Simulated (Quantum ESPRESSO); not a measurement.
# Monolayer T-HfS2, strain -3 %: surface electronic structure, part 3 of 4

Aim: the bands that angle-resolved photoemission would see on monolayer T-HfS2, strain -3 %, and the vacuum level. Spin–orbit coupling is left out of the bands unless a step names it.

Quantum ESPRESSO 7.5; DFT, PBEsol, plane waves, ultrasoft GBRV pseudopotentials, scalar-relativistic.

So far, gap on the k-mesh (eV): step 2 (the crystal that the slab is cut from) 1.15.

### Step 4. Self-consistent run

The self-consistent run comes first.

File scf.in:

```
&control
  calculation = 'scf'
  prefix = 'pes'
  outdir = './tmp'
  pseudo_dir = './pp'
  tprnfor = .true.
/
&system
  ibrav = 0
  nat = 3
  ntyp = 2
  ecutwfc = 40.0
  ecutrho = 200.0
  occupations = 'smearing'
  nbnd = 20
  smearing = 'fd'
  degauss = 0.00147
/
&electrons
  conv_thr = 1.8e-08
  mixing_beta = 0.3
  electron_maxstep = 120
  mixing_mode = 'local-TF'
/
ATOMIC_SPECIES
S 32.0600 s_pbesol_v1.4.uspp.F.UPF
Hf 178.4900 hf_pbesol_v1.uspp.F.UPF
CELL_PARAMETERS angstrom
 3.530474010 0.000000000 0.000000000
 -1.765237000 3.057478750 0.000000000
 0.000000000 0.000000000 17.858803920
ATOMIC_POSITIONS crystal
S 0.333333330 0.666666670 0.582314310
Hf 0.000000000 0.000000000 0.500000000
S 0.666666670 0.333333330 0.417685690
K_POINTS automatic
12 12 1 0 0 0
```

On the command line:

```bash
> OMP_NUM_THREADS=1 mpirun -n 4 pw.x -nk 4 -in scf.in > scf.out
```

The program printed:

```text
[banner, memory and clock lines left out]
Program PWSCF v.7.5 starts

          URL

     Message from routine setup:
     using ibrav=0 with symmetry is DISCOURAGED, use correct ibrav instead

     G-vector sticks info

     bravais-lattice index     =            0
     lattice parameter (alat)  =       6.6716  a.u.
     unit-cell volume          =    1300.9046 (a.u.)^3
     number of atoms/cell      =            3
     number of atomic types    =            2
     number of electrons       =        24.00
     number of Kohn-Sham states=           20
     kinetic-energy cutoff     =      40.0000  Ry
     charge density cutoff     =     200.0000  Ry
     scf convergence threshold =      1.8E-08
     mixing beta               =       0.3000
     number of iterations used =            8  local-TF  mixing
     Exchange-correlation= SLA  PW   PSX  PSC
                           (   1   4  10   8   0   0   0)

     celldm(1)=   6.671629  celldm(2)=   0.000000  celldm(3)=   0.000000
     celldm(4)=   0.000000  celldm(5)=   0.000000  celldm(6)=   0.000000

     crystal axes: (cart. coord. in units of alat)
               a(1) = (   1.000000   0.000000   0.000000 )
               a(2) = (  -0.500000   0.866025   0.000000 )
               a(3) = (   0.000000   0.000000   5.058472 )

     reciprocal axes: (cart. coord. in units 2 pi/alat)
               b(1) = (  1.000000  0.577351 -0.000000 )
               b(2) = (  0.000000  1.154701  0.000000 )
               b(3) = (  0.000000 -0.000000  0.197688 )

     PseudoPot. # 1 for S  read from file:
     ./pp/s_pbesol_v1.4.uspp.F.UPF
     Pseudo is Ultrasoft + core correction, Zval =  6.0
     Generated by new atomic code, or converted to UPF format
     Using radial grid of  907 points,  6 beta functions with:
                l(1) =   0
                l(2) =   0
                l(3) =   1
                l(4) =   1
                l(5) =   2
                l(6) =   2
     Q(r) pseudized with  8 coefficients,  rinner =    1.300   1.300   1.300
                                                       1.300   1.300

     PseudoPot. # 2 for Hf read from file:
     ./pp/hf_pbesol_v1.uspp.F.UPF
     Pseudo is Ultrasoft + core correction, Zval = 12.0
     Generated by new atomic code, or converted to UPF format
     Using radial grid of  921 points,  8 beta functions with:
                l(1) =   0
                l(2) =   0
                l(3) =   0
                l(4) =   1
                l(5) =   1
                l(6) =   2
                l(7) =   2
                l(8) =   3
     Q(r) pseudized with  6 coefficients,  rinner =    1.200   1.200   1.200
                                                       1.200   1.200   1.200
                                                       1.200

     atomic species   valence    mass     pseudopotential
     S                 6.00    32.06000     S ( 1.00)
     Hf               12.00   178.49000     Hf( 1.00)

     12 Sym. Ops., with inversion, found

   Cartesian axes

     site n.     atom                  positions (alat units)
         1        S      tau(   1) = (  -0.0000000   0.5773500   2.9456206  )
         2        Hf     tau(   2) = (   0.0000000   0.0000000   2.5292360  )
         3        S      tau(   3) = (   0.5000000   0.2886750   2.1128514  )

     number of k points=    19  Fermi-Dirac smearing, width (Ry)=  0.0015
                       cart. coord. in units 2pi/alat
        k(    1) = (   0.0000000   0.0000000   0.0000000), wk =   0.0138889
        k(    2) = (   0.0000000   0.0962251   0.0000000), wk =   0.0833333
        k(    3) = (   0.0000000   0.1924502   0.0000000), wk =   0.0833333
        k(    4) = (   0.0000000   0.2886753   0.0000000), wk =   0.0833333
        k(    5) = (   0.0000000   0.3849004   0.0000000), wk =   0.0833333
        k(    6) = (   0.0000000   0.4811254   0.0000000), wk =   0.0833333
        k(    7) = (   0.0000000  -0.5773505   0.0000000), wk =   0.0416667
        k(    8) = (   0.0833333   0.1443376   0.0000000), wk =   0.0833333
        k(    9) = (   0.0833333   0.2405627   0.0000000), wk =   0.1666667
        k(   10) = (   0.0833333   0.3367878   0.0000000), wk =   0.1666667
        k(   11) = (   0.0833333   0.4330129   0.0000000), wk =   0.1666667
        k(   12) = (   0.0833333   0.5292380   0.0000000), wk =   0.1666667
        k(   13) = (   0.1666667   0.2886753   0.0000000), wk =   0.0833333
        k(   14) = (   0.1666667   0.3849004   0.0000000), wk =   0.1666667
        k(   15) = (   0.1666667   0.4811254   0.0000000), wk =   0.1666667
        k(   16) = (   0.1666667   0.5773505   0.0000000), wk =   0.0833333
        k(   17) = (   0.2500000   0.4330129   0.0000000), wk =   0.0833333
        k(   18) = (   0.2500000   0.5292380   0.0000000), wk =   0.1666667
        k(   19) = (   0.3333333   0.5773505   0.0000000), wk =   0.0277778

     Dense  grid:    61975 G-vectors     FFT dimensions: (  32,  32, 160)

     Smooth grid:    44529 G-vectors     FFT dimensions: (  27,  27, 135)

     Check: negative core charge=   -0.000015

     Initial potential from superposition of free atoms

     starting charge      21.9999, renormalised to      24.0000

     negative rho (up, down):  1.152E-01 0.000E+00
     Starting wfcs are   21 randomized atomic wfcs

     per-process dynamical memory:    57.2 Mb

     Self-consistent Calculation

     iteration #  1     ecut=    40.00 Ry     beta= 0.30
     Davidson diagonalization with overlap
     ethr =  1.00E-02,  avg # of iterations =  7.8

     negative rho (up, down):  1.083E-01 0.000E+00

     total energy              =    -207.22214934 Ry
     estimated scf accuracy    <       1.00982736 Ry

     iteration #  2     ecut=    40.00 Ry     beta= 0.30
     Davidson diagonalization with overlap
     ethr =  4.21E-03,  avg # of iterations =  1.0

     negative rho (up, down):  8.649E-02 0.000E+00

     total energy              =    -206.71124678 Ry
     estimated scf accuracy    <       0.69186482 Ry

     iteration #  3     ecut=    40.00 Ry     beta= 0.30
     Davidson diagonalization with overlap
     ethr =  2.88E-03,  avg # of iterations =  2.2

     negative rho (up, down):  9.235E-02 0.000E+00

     total energy              =    -206.90744876 Ry
     estimated scf accuracy    <       0.07290974 Ry

     iteration #  4     ecut=    40.00 Ry     beta= 0.30
     Davidson diagonalization with overlap
     ethr =  3.04E-04,  avg # of iterations =  5.6

     negative rho (up, down):  9.441E-02 0.000E+00

     total energy              =    -206.92325521 Ry
     estimated scf accuracy    <       0.02444606 Ry

[...]
Davidson diagonalization with overlap
     ethr =  4.88E-06,  avg # of iterations =  6.4

     negative rho (up, down):  1.120E-01 0.000E+00

     total energy              =    -206.90523665 Ry
     estimated scf accuracy    <       0.00110261 Ry

     iteration #  8     ecut=    40.00 Ry     beta= 0.30
     Davidson diagonalization with overlap
     ethr =  4.59E-06,  avg # of iterations =  1.0

     negative rho (up, down):  1.121E-01 0.000E+00

     total energy              =    -206.90506281 Ry
     estimated scf accuracy    <       0.00051314 Ry

     iteration #  9     ecut=    40.00 Ry     beta= 0.30
     Davidson diagonalization with overlap
     ethr =  2.14E-06,  avg # of iterations =  2.4

     negative rho (up, down):  1.126E-01 0.000E+00

     total energy              =    -206.90509603 Ry
     estimated scf accuracy    <       0.00011151 Ry

     iteration # 10     ecut=    40.00 Ry     beta= 0.30
     Davidson diagonalization with overlap
     ethr =  4.65E-07,  avg # of iterations =  1.9

     negative rho (up, down):  1.120E-01 0.000E+00

     total energy              =    -206.90521355 Ry
     estimated scf accuracy    <       0.00006908 Ry

     iteration # 11     ecut=    40.00 Ry     beta= 0.30
     Davidson diagonalization with overlap
     ethr =  2.88E-07,  avg # of iterations =  5.1

     negative rho (up, down):  1.121E-01 0.000E+00

     total energy              =    -206.90502500 Ry
     estimated scf accuracy    <       0.00056087 Ry

     iteration # 12     ecut=    40.00 Ry     beta= 0.30
     Davidson diagonalization with overlap
     ethr =  2.88E-07,  avg # of iterations =  4.7

     negative rho (up, down):  1.121E-01 0.000E+00

     total energy              =    -206.90504304 Ry
     estimated scf accuracy    <       0.00004743 Ry

     iteration # 13     ecut=    40.00 Ry     beta= 0.30
     Davidson diagonalization with overlap
     ethr =  1.98E-07,  avg # of iterations =  4.2

     negative rho (up, down):  1.121E-01 0.000E+00

     total energy              =    -206.90506649 Ry
     estimated scf accuracy    <       0.00002387 Ry

     iteration # 14     ecut=    40.00 Ry     beta= 0.30
     Davidson diagonalization with overlap
     ethr =  9.95E-08,  avg # of iterations =  1.0

     negative rho (up, down):  1.122E-01 0.000E+00

     total energy              =    -206.90506258 Ry
     estimated scf accuracy    <       0.00001046 Ry

     iteration # 15     ecut=    40.00 Ry     beta= 0.30
     Davidson diagonalization with overlap
     ethr =  4.36E-08,  avg # of iterations =  2.0

     negative rho (up, down):  1.122E-01 0.000E+00

     total energy              =    -206.90506318 Ry
     estimated scf accuracy    <       0.00000104 Ry

     iteration # 16     ecut=    40.00 Ry     beta= 0.30
     Davidson diagonalization with overlap
     ethr =  4.32E-09,  avg # of iterations =  3.1

     negative rho (up, down):  1.122E-01 0.000E+00

     End of self-consistent calculation

          k = 0.0000 0.0000 0.0000 (  5587 PWs)   bands (ev):

   -63.3070 -32.0253 -31.8896 -31.8896 -14.7200 -13.2416  -6.0468  -4.2160
    -4.2160  -2.7373  -1.5243  -1.5243   0.4498   0.4498   1.0277   3.3749
     3.8809   4.1248   4.1765   4.1765

          k = 0.0000 0.0962 0.0000 (  5589 PWs)   bands (ev):

   -63.3064 -32.0217 -31.9079 -31.8937 -14.6289 -13.2440  -5.9442  -4.4580
    -4.1717  -2.5194  -2.1004  -1.7541   0.4591   0.7337   1.1999   3.5256
     3.6771   4.0694   4.1378   4.3524

          k = 0.0000 0.1925 0.0000 (  5569 PWs)   bands (ev):

   -63.3045 -32.0118 -31.9572 -31.9047 -14.3727 -13.2491  -5.6648  -4.8579
    -4.0679  -3.2067  -2.2520  -2.1705   0.2316   1.2976   1.6013   3.3145
     3.9326   4.1191   4.4627   4.9258

          k = 0.0000 0.2887 0.0000 (  5544 PWs)   bands (ev):

   -63.3020 -32.0247 -31.9974 -31.9197 -14.0076 -13.2456  -5.4480  -5.0404
    -4.2275  -3.9866  -2.4880  -2.3064  -0.1178   1.8457   2.0218   3.5123
     4.2533   4.5020   5.0280   5.6122

          k = 0.0000 0.3849 0.0000 (  5566 PWs)   bands (ev):

   -63.2995 -32.0902 -31.9841 -31.9347 -13.6603 -13.1817  -5.8585  -5.0405
    -4.3898  -4.0011  -2.6726  -2.6126  -0.4033   2.3081   2.4374   4.2402
     4.5102   5.0784   5.3572   5.9150

          k = 0.0000 0.4811 0.0000 (  5552 PWs)   bands (ev):

   -63.2977 -32.1376 -31.9740 -31.9456 -13.5103 -12.9899  -6.4434  -4.9770
    -4.1576  -4.0702  -3.0057  -2.6139  -0.5648   2.6768   2.8367   4.5825
     4.7396   5.1626   5.2705   6.2897

          k = 0.0000-0.5774 0.0000 (  5578 PWs)   bands (ev):

   -63.2970 -32.1550 -31.9704 -31.9496 -13.4867 -12.8762  -6.6833  -4.8609
    -4.1903  -4.1045  -3.0551  -2.6013  -0.6188   2.8342   3.0292   4.4771
     4.6889   4.8284   6.1819   6.6592

          k = 0.0833 0.1443 0.0000 (  5575 PWs)   bands (ev):

   -63.3051 -32.0149 -31.9408 -31.9022 -14.4549 -13.2480  -5.7496  -4.7537
    -4.1163  -2.8115  -2.3001  -2.1814   0.6879   0.7078   1.5875   3.4493
     3.7701   3.9829   4.3454   4.7801

          k = 0.0833 0.2406 0.0000 (  5556 PWs)   bands (ev):

[...]
3.8703   4.2882   4.8488   5.3714

          k = 0.0833 0.3368 0.0000 (  5551 PWs)   bands (ev):

[...]
4.2643   4.9365   5.4980   6.0254

          k = 0.0833 0.4330 0.0000 (  5553 PWs)   bands (ev):

[...]
4.9771   5.2815   5.7713   5.8821

          k = 0.0833 0.5292 0.0000 (  5559 PWs)   bands (ev):

[...]
4.8774   5.0815   5.9774   6.9170

          k = 0.1667 0.2887 0.0000 (  5551 PWs)   bands (ev):

[...]
4.1486   4.8291   5.4541   5.9169

          k = 0.1667 0.3849 0.0000 (  5543 PWs)   bands (ev):

[...]
4.9080   5.5453   6.0560   6.4013

          k = 0.1667 0.4811 0.0000 (  5551 PWs)   bands (ev):

[...]
5.3578   5.6946   6.2080   6.5675

          k = 0.1667 0.5774 0.0000 (  5560 PWs)   bands (ev):

   -63.2964 -32.1320 -31.9922 -31.9673 -13.3338 -12.9356  -6.3282  -5.0947
    -4.1926  -3.9868  -3.6743  -3.1237   0.3531   2.5257   2.5597   4.0931
     5.0445   5.7555   6.3384   7.4422

          k = 0.2500 0.4330 0.0000 (  5555 PWs)   bands (ev):

   -63.2970 -32.1042 -32.0023 -31.9701 -13.2035 -13.1919  -5.8159  -5.2620
    -4.4026  -3.9297  -3.9145  -2.9774   1.0277   1.3948   2.8602   3.7589
     5.4593   6.1831   6.4088   6.5927

          k = 0.2500 0.5292 0.0000 (  5564 PWs)   bands (ev):

   -63.2961 -32.1062 -32.0293 -31.9656 -13.1921 -13.0240  -5.9135  -5.2405
    -4.7270  -3.8719  -3.7470  -3.2791   1.0015   1.9020   2.5215   3.9913
     5.1201   6.3295   6.7025   7.2749

          k = 0.3333 0.5774 0.0000 (  5535 PWs)   bands (ev):

   -63.2958 -32.0732 -32.0732 -31.9639 -13.0766 -13.0766  -5.5347  -5.2895
    -5.2895  -3.6637  -3.6637  -3.5620   1.3438   2.0216   2.0216   4.4990
     4.4990   6.3596   7.5023   7.8219

     the Fermi energy is    -1.0589 ev

!    total energy              =    -206.90506353 Ry
     estimated scf accuracy    <          8.8E-09 Ry
     smearing contrib. (-TS)   =      -0.00000000 Ry
     internal energy E=F+TS    =    -206.90506353 Ry

     The total energy is F=E-TS. E is the sum of the following terms:
     one-electron contribution =    -653.47334748 Ry
     hartree contribution      =     326.88635034 Ry
     xc contribution           =     -92.08391615 Ry
     ewald contribution        =     211.76584976 Ry

     convergence has been achieved in  16 iterations

     negative rho (up, down):  1.122E-01 0.000E+00

     Forces acting on atoms (cartesian axes, Ry/au):

     atom    1 type  1   force =     0.00000000    0.00000000    0.00224460
     atom    2 type  2   force =     0.00000000    0.00000000    0.00000000
     atom    3 type  1   force =     0.00000000   -0.00000000   -0.00224460

     Total force =     0.003174     Total SCF correction =     0.000117

     XML data file, charge density, pseudopotentials, collected wavefunctions

                                        0.00s GPU  (     354 calls)
```

It took 50 s on 4 MPI ranks of Arm Neoverse N1, shared host.

Numbers from this step:

* free energy: -2815.0868 eV
* Fermi energy: -1.059 eV
* gap on the k-mesh: 0.9055 eV

### Step 5. Planar potential and vacuum level

pp.x writes the bare plus Hartree potential and average.x takes its planar mean, whose flat part in the vacuum is the vacuum level.

File pp.in:

```
&inputpp
  prefix = 'pes'
  outdir = './tmp'
  filplot = 'v.dat'
  plot_num = 11
/
```

File average.in:

```
1
v.dat
1.0
400
3
3.779
```

On the command line:

```bash
> OMP_NUM_THREADS=1 pp.x -in pp.in > pp.out
> OMP_NUM_THREADS=1 average.x < average.in > average.out
```

The program printed:

```text
[banner, memory and clock lines left out]
Program POST-PROC v.7.5 starts

          URL

     ./tmp/pes.save/

     IMPORTANT: XC functional enforced from input :
     Exchange-correlation= PBESOL
                           (   1   4  10   8   0   0   0)
     Any further DFT definition will be discarded
     Please, verify this is what you really want

     G-vector sticks info

     Check: negative core charge=   -0.000015

     negative rho (up, down):  1.122E-01 0.000E+00

     Calling punch_plot, plot_num =  11
     Writing data to file  v.dat
     Message from routine chdens:
     namelist plot not found or invalid, exiting
```

The job ended after 3.1 s (1 MPI rank).

Numbers from this step:

- ionisation potential, upper face: 6.176 eV
- upper vacuum level less the lowest empty level (Kohn–Sham affinity): 5.271 eV
- ionisation potential, lower face: 6.176 eV

From the valence-band maximum. Table of planar mean, electrostatic potential by z:

```
z (Å)  planar mean, electrostatic potential (eV)
    0                                       6.18
    1                                       6.18
    2                                       6.18
    3                                       6.18
    4                                       6.18
    5                                       6.16
    6                                       5.77
    7                                      -2.93
    8                                      -6.30
    9                                      -5.26
   10                                      -7.70
   11                                     0.0139
   12                                       5.92
   13                                       6.16
   14                                       6.18
   15                                       6.18
   16                                       6.18
   17                                       6.18
```

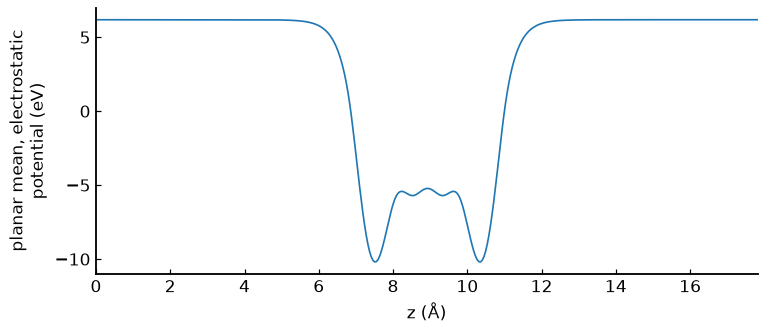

Planar mean, electrostatic potential, plotted against z.

[end of part 3 of 4]

[Logs are printed without paths, hosts, clocks, repeated set-up lines and the standing remarks that a program may print on its own settings, such as how far it seeks lower states.]

[Hosts, paths, dates, database ids (printed as entryN), source tags and the programs' standing remarks are cut or masked in the printed files.]

[Maps of the electrostatic potential energy from the unnamed code leave out the sawtooth potential of an applied field or a dipole correction, so their vacuum need not be flat; work functions include it.]
